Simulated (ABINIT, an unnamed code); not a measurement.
## InF3 (R-3c): bands and cutoff in G0W0 with ABINIT

Aim: raise bands and screening cutoff together for InF3 (R-3c) and follow gap and time.

Program: ABINIT 10.8.3. Level of theory: LDA and many-body steps on it, plane waves. Results are calculated unless marked as measured.

## Step 1: Set-up

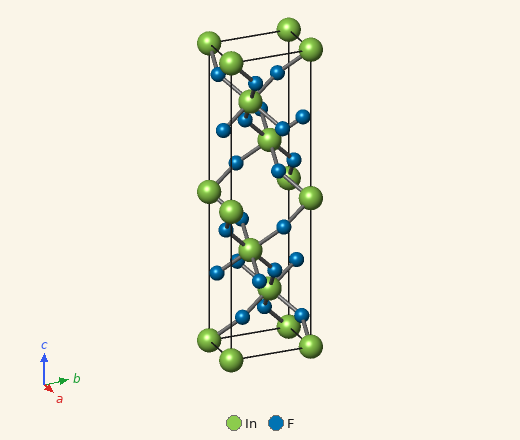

The starting structure, seen slightly off an axis (indium green, fluorine blue). This picture shows the conventional cell, with its axes. Bonds to atoms that aren't drawn are left out. Some periodic images of atoms are drawn too.

The cell and positions are those that the Materials Project relaxed with its own functionals (PBE, PBE+U or r2SCAN), kept fixed.

## Step 2: Empty states on the mesh, 2×2×2 mesh, 243 bands

This step: ABINIT 10.8.3; DFT, LDA, plane waves, norm-conserving pseudopotentials.

The sums over transitions need many empty states on a uniform mesh; this step solves for them.

Input file run.abi:

```
acell 3*1.0 Angstrom
rprim 
  2.602141182914 1.502346912402 4.907506134507
  -2.602141182914 1.502346912402 4.907506134507
  0.000000000000 -3.004693824873 4.907506134486
ntypat 2
znucl 49 9
natom 8
typat 1 1 2 2 2 2 2 2
xred 
  0.500000000000 0.500000000000 0.500000000000
  -0.000000000000 0.000000000000 0.000000000000
  0.395709220000 0.750000000000 0.104290780000
  0.750000000000 0.104290780000 0.395709220000
  0.895709220000 0.604290780000 0.250000000000
  0.250000000000 0.895709220000 0.604290780000
  0.604290780000 0.250000000000 0.895709220000
  0.104290780000 0.395709220000 0.750000000000
pp_dirpath "pseudos"
pseudos "In.upf, F.upf"
ecut 36
ngkpt 2 2 2
nshiftk 1
shiftk 0 0 0
kptopt 1
chksymbreak 0
iscf -2
irdden 1
istwfk *1
nband 243
nbdbuf 22
tolwfr 1e-09
nstep 60
prtvol 0
indata_prefix "in"
outdata_prefix "out"
tmpdata_prefix "tmp"
```

Command:

```
$ OMP_NUM_THREADS=1 mpirun -n 4 abinit run.abi > log
```

Numbers of over 12 decimals in the logs are rounded to 6 here.

What it wrote:

```text
.Version 10.8.3 of ABINIT. v10.8.2 released Aug 2026.

 Symmetries : space group R-3 c (#167); Bravais hR (rhombohedral)
[... echo of the input left out ...]
== DATASET  1 ==================================================================
-   mpi_nproc: 4, omp_nthreads: 1 (-1 if OMP is not activated)

--- !DatasetInfo
iteration_state: {dtset: 1, }
dimensions: {natom: 8, nkpt: 4, mband: 243, nsppol: 1, nspinor: 1, nspden: 1, mpw: 8026, }
cutoff_energies: {ecut:  36.0, pawecutdg:  -1.0, }
[...]
2.92847    2.93169    2.93169    2.96183    2.96248    2.97519    2.97597    2.98234
   2.99770    2.99771    3.00620    3.00620    3.01355    3.01357    3.04671    3.04677
   3.05498    3.05558    3.05599
 prteigrs : prtvol=0 or 1, do not print more k-points.

== END DATASET(S) ==============================================================
================================================================================

 -outvars: echo values of variables after computation  --------
            nband         243
             nkpt           4
          spgroup         167
 [... the other variables as echoed above ...]

 Calculation completed.
```

Run time: 3 min. Hardware: 4 MPI ranks of Arm Neoverse N1, shared host; peak memory 0.55 GiB; 12 min of CPU time.

This step gave:

| Property | Result |
| --- | --- |
| gap | 3.997 eV |
| k of the valence top | 0.5, 0.5, 0 |
| k of the conduction bottom | 0, 0, 0 |
| least direct gap | 4.029 eV |
| k points computed | 4 |
| lowest point of the top converged band, above the valence top | 78.8983 eV |

On this mesh the gap is 3.997 eV.

The density comes from a self-consistent run that is not shown.

## Step 3: Screening, 2×2×2 mesh, 57 bands, screening to 62.6 eV

The RPA dielectric matrix is built and inverted for each q.

This step: RPA screening on LDA, plane waves, norm-conserving pseudopotentials.

Changes to run.abi since step 2:

```diff
@@ -26,10 +26,11 @@
 chksymbreak 0
-iscf -2
-irdden 1
 istwfk *1
-nband 243
-nbdbuf 22
-tolwfr 1e-09
-nstep 60
-prtvol 0
+occopt 1
+irdwfk 1
+optdriver 3
+nband 57
+ecuteps 2.3
+inclvkb 2
+awtr 1
+symchi 1
 indata_prefix "in"
```

What it wrote:

```text
.Version 10.8.3 of ABINIT. v10.8.2 released Aug 2026.

 Symmetries : space group R-3 c (#167); Bravais hR (rhombohedral)
[... echo of the input left out ...]
== DATASET  1 ==================================================================
-   mpi_nproc: 4, omp_nthreads: 1 (-1 if OMP is not activated)

--- !DatasetInfo
iteration_state: {dtset: 1, }
dimensions: {natom: 8, nkpt: 4, mband: 57, nsppol: 1, nspinor: 1, nspden: 1, mpw: 8026, }
cutoff_energies: {ecut:  36.0, pawecutdg:  -1.0, }
electrons: {nelect:   6.80000000E+01, charge:   0.00000000E+00, occopt:   1.00000000E+00, tsmear:   1.00000000E-02, }

 SCREENING: Calculation of the susceptibility and dielectric matrices

 Based on a program developped by R.W. Godby, V. Olevano, G. Onida, and L. Reining.
 Incorporated in ABINIT by V. Olevano, G.-M. Rignanese, and M. Torrent.
.Using double precision arithmetic ; gwpc =  8

[... cell and pseudopotentials left out ...]
--------------------------------------------------------------------------------

 ==== K-mesh for the wavefunctions ====
 Number of points in the irreducible wedge :     4
[... list of points left out ...]
 Together with 12 symmetry operations and time-reversal symmetry
 yields     8 points in the full Brillouin Zone.

 ==== Q-mesh for the screening function ====
 Number of points in the irreducible wedge :     4
[... list of points left out ...]
 Together with 12 symmetry operations and time-reversal symmetry
 yields     8 points in the full Brillouin Zone.

 setmesh: FFT mesh size selected  =    40x   40x   40
          total number of points  =        64000

 vcoul_init : cutoff-mode = AUXILIARY_FUNCTION
 q-points for optical limit:   1
     1)      0.000010    0.000020    0.000030

- screening: taking advantage of time-reversal symmetry
- Maximum band index for partially occupied states nbvw = 34
- Remaining bands to be divided among processors   nbcw = 23
- Number of bands treated by each node ~5

 Number of electrons calculated from density =   68.0000; Expected =   68.0000
 average of density, n =  0.087539
 r_s =    1.3971
 omega_plasma =   28.5401 [eV]

 calculating chi0 at frequencies [eV] :
  1    0.000000E+00    0.000000E+00
  2    0.000000E+00    2.854008E+01

--------------------------------------------------------------------------------
  q-point number  1        q = ( 0.000000, 0.000000, 0.000000) [r.l.u.]
--------------------------------------------------------------------------------
[... chi0 elements left out ...]
 For q-point:  0.000010 0.000020 0.000030
  dielectric constant =   2.3280
  dielectric constant without local fields =   2.3801

  Average fulfillment of the sum rule on Im[epsilon] for q-point    1 :     14.73  [%]
[... wings left out ...]
  q-point number  2        q = ( 0.500000, 0.000000, 0.000000) [r.l.u.]
--------------------------------------------------------------------------------
[... chi0 elements left out ...]
  Average fulfillment of the sum rule on Im[epsilon] for q-point    2 :     19.64  [%]

 [... 2 further q-points ...]
```

Elapsed: 20 s, on 4 MPI ranks; peak memory 1.2 GiB; 81 s of CPU time.

This step gave:

| Quantity | Value |
| --- | --- |
| ε∞ with local fields, on this mesh, along the program's q direction | 2.328 |
| the same without local fields | 2.380 |
| plasma frequency | 28.54 eV |
| plane waves in the screening matrix | 121 |

Local fields lower ε∞ by 2 %. On a Γ-centred mesh this coarse the value itself is usually too large, while a short band sum pulls it down.

## Step 4: 57 bands, 62.6 eV

The self-energy is evaluated for the states that the input lists, and the levels follow from it, in one-shot runs by the linearised quasiparticle equation.

This step: G0W0 on LDA, plane waves, norm-conserving pseudopotentials.

Changes to run.abi since step 3:

```diff
@@ -29,8 +29,17 @@
 irdwfk 1
-optdriver 3
+optdriver 4
 nband 57
+gwcalctyp 0
+ecutsigx 36
+symsigma 1
+nkptgw 2
+kptgw 
+  0.5000000000 0.5000000000 0.0000000000
+  0.0000000000 0.0000000000 0.0000000000
+bdgw 
+  33 36
+  33 36
 ecuteps 2.3
-inclvkb 2
-awtr 1
-symchi 1
+irdscr 1
+ppmodel 1
 indata_prefix "in"
```

What it wrote:

```text
.Version 10.8.3 of ABINIT. v10.8.2 released Aug 2026.

 Symmetries : space group R-3 c (#167); Bravais hR (rhombohedral)
[... echo of the input left out ...]
== DATASET  1 ==================================================================
-   mpi_nproc: 4, omp_nthreads: 1 (-1 if OMP is not activated)

--- !DatasetInfo
iteration_state: {dtset: 1, }
dimensions: {natom: 8, nkpt: 4, mband: 57, nsppol: 1, nspinor: 1, nspden: 1, mpw: 8026, }
cutoff_energies: {ecut:  36.0, pawecutdg:  -1.0, }
electrons: {nelect:   6.80000000E+01, charge:   0.00000000E+00, occopt:   1.00000000E+00, tsmear:   1.00000000E-02, }

 SIGMA: Calculation of the GW corrections

 Based on a program developped by R.W. Godby, V. Olevano, G. Onida, and L. Reining.
 Incorporated in ABINIT by V. Olevano, G.-M. Rignanese, and M. Torrent.
.Using double precision arithmetic ; gwpc =  8

[... cell and pseudopotentials left out ...]
--------------------------------------------------------------------------------

 ==== K-mesh for the wavefunctions ====
 Number of points in the irreducible wedge :     4
[... list of points left out ...]
 Together with 12 symmetry operations and time-reversal symmetry
 yields     8 points in the full Brillouin Zone.

 ==== Q-mesh for screening function ====
 Number of points in the irreducible wedge :     4
[... list of points left out ...]
 Together with 12 symmetry operations and time-reversal symmetry
 yields     8 points in the full Brillouin Zone.

 vcoul_init : cutoff-mode = AUXILIARY_FUNCTION
 q-points for optical limit:   1
     1)      0.000010    0.000020    0.000030
 setmesh: FFT mesh size selected  =    60x   60x   60
          total number of points  =       216000

 Number of electrons calculated from density =   68.0000; Expected =   68.0000
 average of density, n =  0.087539
 r_s =    1.3971
 omega_plasma =   28.5401 [eV]

 === KS Band Gaps ===
  >>>> For spin  1
   Minimum direct gap =   4.0295 [eV], located at k-point      :   0.0000  0.0000  0.0000
   Fundamental gap    =   3.9974 [eV], Top of valence bands at :   0.5000  0.5000  0.0000
                                       Bottom of conduction at :   0.0000  0.0000  0.0000
 SIGMA fundamental parameters:
 PLASMON POLE MODEL  1
 number of plane-waves for SigmaX                 7987
 number of plane-waves for SigmaC and W            121
 number of plane-waves for wavefunctions          7987
 number of bands                                    57
 number of independent spin polarizations            1
 number of spinorial components                      1
 number of k-points in IBZ                           4
 number of q-points in IBZ                           4
 number of symmetry operations                      12
 number of k-points in BZ                            8
 number of q-points in BZ                            8
 number of frequencies for dSigma/dE                 9
 frequency step for dSigma/dE [eV]                0.25
 number of omega for Sigma on real axis              0
 max omega for Sigma on real axis  [eV]           0.00
 zcut for avoiding poles [eV]                     0.10

 EPSILON^-1 parameters (SCR file):
 dimension of the eps^-1 matrix on file            121
 dimension of the eps^-1 matrix used               121
 number of plane-waves for wavefunctions          7987
 number of bands                                    57
 number of q-points in IBZ                           4
 number of frequencies                               2
 number of real frequencies                          1
 number of imag frequencies                          1

 matrix elements of self-energy operator (all in [eV])

 Perturbative Calculation

--- !SelfEnergy_ee
iteration_state: {dtset: 1, }
kpoint     : [   0.500,    0.500,    0.000, ]
spin       : 1
KS_gap     :    6.522
QP_gap     :   10.857
Delta_QP_KS:    4.334
data: !SigmaeeData |
     Band     E0 <VxcDFT>   SigX SigC(E0)      Z dSigC/dE  Sig(E)    E-E0       E
       33  -1.587 -23.082 -29.140   4.615   0.801  -0.248 -24.238  -1.156  -2.743
       34  -1.436 -22.746 -29.817   5.043   0.791  -0.264 -24.350  -1.604  -3.040
       35   5.086 -17.412 -12.350  -1.868   0.855  -0.170 -14.682   2.730   7.816
       36   6.633 -18.272 -12.582  -2.112   0.846  -0.182 -15.245   3.027   9.660

--- !SelfEnergy_ee
iteration_state: {dtset: 1, }
kpoint     : [   0.000,    0.000,    0.000, ]
spin       : 1
KS_gap     :    4.030
QP_gap     :    7.983
Delta_QP_KS:    3.954
data: !SigmaeeData |
     Band     E0 <VxcDFT>   SigX SigC(E0)      Z dSigC/dE  Sig(E)    E-E0       E
       33  -1.468 -22.631 -29.821   5.085   0.790  -0.266 -24.293  -1.662  -3.130
       34  -1.468 -22.631 -29.821   5.085   0.790  -0.266 -24.293  -1.662  -3.130
       35   2.561 -14.346  -9.831  -1.884   0.871  -0.148 -12.054   2.292   4.853
       36   7.966 -19.069 -12.845  -2.349   0.833  -0.201 -15.843   3.226  11.192

== END DATASET(S) ==============================================================
================================================================================

 -outvars: echo values of variables after computation  --------
           etotal      0.0000000000E+00
            nband          57
             nkpt           4
          spgroup         167
 [... the other variables as echoed above ...]

 Calculation completed.
```

Wall time 7.2 s (4 MPI ranks); peak memory 0.91 GiB.

Numbers from this step:

```
G0W0 gap on the points computed              : 7.596 eV
starting gap on the mesh                     : 3.997 eV
k of the valence top                         : 0.5, 0.5, 0
k of the conduction bottom                   : 0, 0, 0
Z at the valence top                         : 0.801
Z at the conduction bottom                   : 0.871
least direct G0W0 gap on the computed points : 7.983 eV
```

The gap on the mesh goes from 4.00 eV to 7.60 eV, a correction of +3.60 eV.

## Step 5: Screening, 2×2×2 mesh, 110 bands, screening to 114.3 eV

This step: RPA screening on LDA, plane waves, norm-conserving pseudopotentials.

Changes to run.abi since step 4:

```diff
@@ -29,17 +29,8 @@
 irdwfk 1
-optdriver 4
-nband 57
-gwcalctyp 0
-ecutsigx 36
-symsigma 1
-nkptgw 2
-kptgw 
-  0.5000000000 0.5000000000 0.0000000000
-  0.0000000000 0.0000000000 0.0000000000
-bdgw 
-  33 36
-  33 36
-ecuteps 2.3
-irdscr 1
-ppmodel 1
+optdriver 3
+nband 110
+ecuteps 4.2
+inclvkb 2
+awtr 1
+symchi 1
 indata_prefix "in"
```

What it wrote:

```text
.Version 10.8.3 of ABINIT. v10.8.2 released Aug 2026.

 Symmetries : space group R-3 c (#167); Bravais hR (rhombohedral)
[... echo of the input left out ...]
== DATASET  1 ==================================================================
-   mpi_nproc: 4, omp_nthreads: 1 (-1 if OMP is not activated)

--- !DatasetInfo
iteration_state: {dtset: 1, }
dimensions: {natom: 8, nkpt: 4, mband: 110, nsppol: 1, nspinor: 1, nspden: 1, mpw: 8026, }
cutoff_energies: {ecut:  36.0, pawecutdg:  -1.0, }
electrons: {nelect:   6.80000000E+01, charge:   0.00000000E+00, occopt:   1.00000000E+00, tsmear:   1.00000000E-02, }

 SCREENING: Calculation of the susceptibility and dielectric matrices

 Based on a program developped by R.W. Godby, V. Olevano, G. Onida, and L. Reining.
 Incorporated in ABINIT by V. Olevano, G.-M. Rignanese, and M. Torrent.
.Using double precision arithmetic ; gwpc =  8

[... cell and pseudopotentials left out ...]
--------------------------------------------------------------------------------

 ==== K-mesh for the wavefunctions ====
 Number of points in the irreducible wedge :     4
[... list of points left out ...]
 Together with 12 symmetry operations and time-reversal symmetry
 yields     8 points in the full Brillouin Zone.

 ==== Q-mesh for the screening function ====
 Number of points in the irreducible wedge :     4
[... list of points left out ...]
 Together with 12 symmetry operations and time-reversal symmetry
 yields     8 points in the full Brillouin Zone.

 setmesh: FFT mesh size selected  =    40x   40x   40
          total number of points  =        64000

 vcoul_init : cutoff-mode = AUXILIARY_FUNCTION
 q-points for optical limit:   1
     1)      0.000010    0.000020    0.000030

- screening: taking advantage of time-reversal symmetry
- Maximum band index for partially occupied states nbvw = 34
- Remaining bands to be divided among processors   nbcw = 76
- Number of bands treated by each node ~19

 Number of electrons calculated from density =   68.0000; Expected =   68.0000
 average of density, n =  0.087539
 r_s =    1.3971
 omega_plasma =   28.5401 [eV]

 calculating chi0 at frequencies [eV] :
  1    0.000000E+00    0.000000E+00
  2    0.000000E+00    2.854008E+01

--------------------------------------------------------------------------------
  q-point number  1        q = ( 0.000000, 0.000000, 0.000000) [r.l.u.]
--------------------------------------------------------------------------------
[... chi0 elements left out ...]
 For q-point:  0.000010 0.000020 0.000030
  dielectric constant =   2.4482
  dielectric constant without local fields =   2.5713

  Average fulfillment of the sum rule on Im[epsilon] for q-point    1 :     37.19  [%]
[... wings left out ...]
  q-point number  2        q = ( 0.500000, 0.000000, 0.000000) [r.l.u.]
--------------------------------------------------------------------------------
[... chi0 elements left out ...]
  Average fulfillment of the sum rule on Im[epsilon] for q-point    2 :     44.15  [%]

 [... 2 further q-points ...]
```

Run time: 60 s. Hardware: 4 MPI ranks; peak memory 1.5 GiB.

This step gave:

* ε∞ with local fields, on this mesh, along the program's q direction: 2.448
* the same without local fields: 2.571
* plasma frequency: 28.54 eV
* plane waves in the screening matrix: 327

[end of part 1 of 2]

[Paths, hosts, dates, memory and timing lines, banners, echoed tables and standing remarks are left out of the program output.]

[Logs are printed without paths, hosts, clocks, repeated set-up lines and the standing remarks that a program may print on its own settings, such as how far it seeks lower states.]

[Runs of the session that timed out or met a known fault of the program may be left out.]

[Hosts, paths, dates, database ids (printed as entryN), source tags and the programs' standing remarks are cut or masked in the printed files.]

[G0W0 gaps are taken among the corrected bands and points alone; a level outside them can change the order at an edge.]

[Where the unnamed code stands beside ABINIT at settings called matched, ABINIT's density can come from a denser mesh and the files from another edition; pairs whose starting gaps differed by over 0.03 eV were left out, so agreement reads better than it is.]
